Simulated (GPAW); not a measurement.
# The band structure of SnS

Two layers of SnS; a = 3.987 Å and b = 4.334 Å in the plane. These bands were calculated in GPAW with the PBE functional (a plane-wave cutoff of 420 eV and 8 × 8 × 1 k-points). Dots are the computed points. Zero is the top of the valence band.

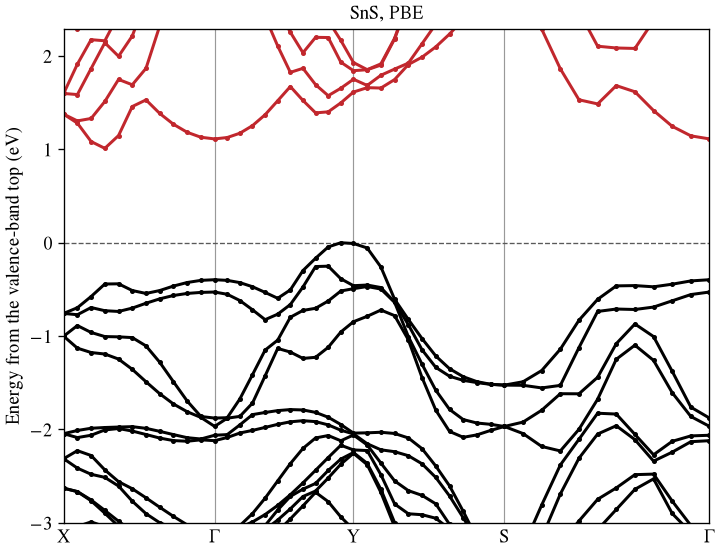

**Where on the path is the highest filled state?** Between Y and Γ (about 9 % of the way from Y).

**Where does the lowest empty state lie?** Between X and Γ (about 27 % of the way from X).

**Is the gap on this path direct, and how large is it?** Indirect, 1.01 eV; the smallest vertical gap is 1.45 eV.

Gaps from PBE tend to fall short of measured ones, often by a third or more. Spin–orbit coupling is left out.

Measured cost: 9.4 min on 4 MPI ranks of Intel Xeon Platinum 8488C (Sapphire Rapids), shared host (GPAW, SCF and bands, PBE, SnS, 8 atoms, k-mesh 8×8×1, cutoff 420 eV).
